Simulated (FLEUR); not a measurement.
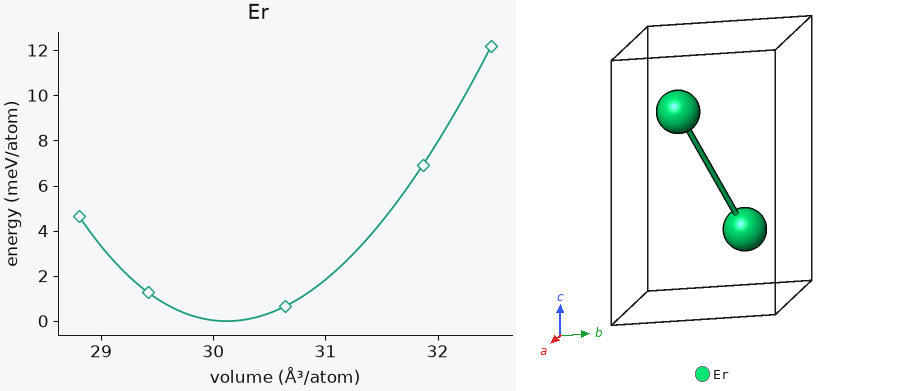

The figure shows the energy against volume for Er, space group P6_3/mmc (No. 194). The conventional cell is drawn beside the plot.

Cell as given: a = 3.559 Å, b = 3.559 Å, c = 5.587 Å, α = 90.00°, β = 90.00°, γ = 120.00°; 2 atoms.

Calculation (FLEUR MaX-R8.1 (later development tree)): all-electron LAPW DFT, collinear spins; energies at scaled volumes of the given cell, shape and fractions fixed, counted from the fit's minimum, third-order Birch-Murnaghan fit. Level: WC, collinear spin.

```tsv
setting	value
k mesh	9×9×5
occupations	Fermi–Dirac
smearing width	0.05 eV
potentials	all electron
program settings	basis FLAPW, kmax 4.1 1/bohr
```

The numbers behind the figure:

```
volume (Å³/atom)  energy (meV/atom)
           28.80               4.64
           29.42               1.28
           30.64               0.66
           31.87               6.89
           32.48              12.18
```

Limits of the calculation: may lie on a higher state; shape and atomic fractions are frozen while scaling, which makes layered, chain and framework solids too stiff.
